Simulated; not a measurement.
# Ta on the Ca site in CaO: how the atoms around it move

Ta on the Ca site in CaO, a crystal with space group Fm3̄m: charge state −1, in a supercell of 54 atoms. The atoms were relaxed with r²SCAN.

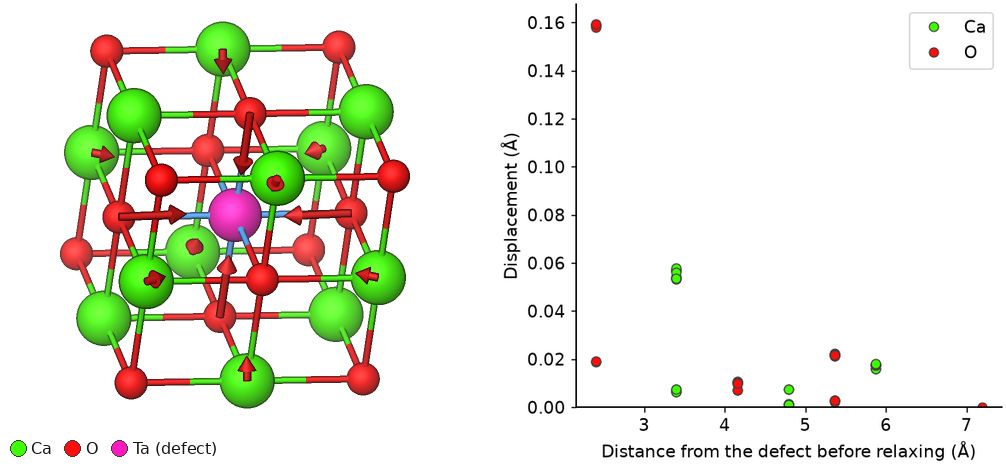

Left: the surroundings of the defect before relaxing, with arrows 9 times as long as the displacements. Right: how far each other atom moves.

The nearest neighbours of the Ta atom are six O. Their distance from it shrinks from 2.40 to 2.30 Å on average. They don't all do so alike: afterwards they lie between 2.24 and 2.41 Å away. The largest displacement of another atom is 0.16 Å; beyond 5.1 Å, half the shortest distance between a defect and its periodic image, no atom moves by more than 0.03 Å.

The run (relaxation of atoms, r2SCAN, Ca26TaO27, 54 atoms, charge -1, k-mesh 1×1×1, cutoff 500 eV) took 3.1 min on 4 threads of Arm Neoverse V2, shared host.
